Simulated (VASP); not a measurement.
## SrCl2: pressure against volume, fitted and tested on a withheld row

System: SrCl2, 1 Sr and 2 Cl in the cell, space group Fm-3m. From the study “SrCl2 with r2SCAN: from relaxation to properties”.

Method: r2SCAN; plane waves and PAW (Sr_sv, Cl) (VASP 6.6.1). Settings shared by all rows: PAW datasets (Sr_sv, Cl), PAW release PBE 64, 7×7×7 k-mesh, ENCUT 400 eV, ISMEAR 0, SIGMA 0.05 eV. Semilocal functionals usually underestimate gaps. Spin-orbit coupling is left out; it would split some degenerate bands. No search among competing phases was made, and a listed structure need not be the one stable at ambient conditions. All values are for a static lattice at zero temperature.

Each row is one run; the cell is scaled evenly and the fractional positions agree within 0.0002.

Results; the value marked ? is withheld:

```
volume (Å³/atom)  pressure (GPa)
          26.804           2.699
          27.375           1.699
          27.945           0.805
          28.515           0.005
          29.086               ?
          29.656          -1.350
          30.226          -1.923
```

**Question.** What pressure should the row at volume = 29.086 Å³/atom hold? Fit a suitable law to the other rows.

**Law.** The bulk modulus is B = −dP/d ln V, and it changes with volume, so the pressure is fitted as a parabola in u = ln(V/28.515). In symbols, P = c0 + c1 u + c2 u², with pressure in GPa.

**Fit.** Least squares on 6 rows gives c0 = 0.0032332, c1 = -38.0869 and c2 = 87.6249.

```
volume (Å³/atom)          u  computed      fit  computed − fit
          26.804  -0.061879     2.699   2.6955          0.0035
          27.375    -0.0408     1.699   1.7030         -0.0040
          27.945  -0.020192     0.805   0.8080         -0.0030
          28.515          0     0.005   0.0032          0.0018
          29.656   0.039234    -1.350  -1.3562          0.0062
          30.226   0.058272    -1.923  -1.9186         -0.0044
```

At V = 28.515, where u = 0, the slope gives B = −dP/d ln V = 38.1 GPa. The fit crosses zero pressure at u = 8.5e-5, V = 28.52 Å³/atom.

**Prediction.** At volume = 29.086 Å³/atom, u = 0.019827, so the law predicts -0.7175 GPa. The computed value is -0.711 GPa, 0.0065 above the prediction (0.9 % of it). The row lies between fitted rows, so this is an interpolation. The miss is 1.6 times the rms residual of the fit, 0.0040.

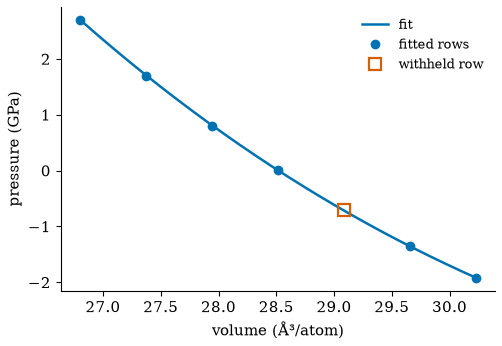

The rows, the fitted law and the withheld row.

Wall times in the study that this comes from, which may hold more runs than are used here (VASP, SCF, r2SCAN, SrCl2, 3 atoms, k-mesh 7×7×7, cutoff 400 eV): 7 runs, 65 s to 3.2 min each, on 2 MPI ranks of AMD EPYC 7R43 (Zen 3), shared host.

[Lines on the potential files, build, host, timing and source positions are cut from VASP's logs without a mark.]

[Logs are printed without paths, hosts, clocks, repeated set-up lines and the standing remarks that a program may print on its own settings, such as how far it seeks lower states.]

[Hosts, paths, dates, database ids (printed as entryN), source tags and the programs' standing remarks are cut or masked in the printed files.]

[A measured line is paired with the nearest computed mode of its activity, which favours agreement.]

[In band tables of VASP the shares of atoms and orbitals are scaled to a sum of 1 inside the atoms' spheres.]
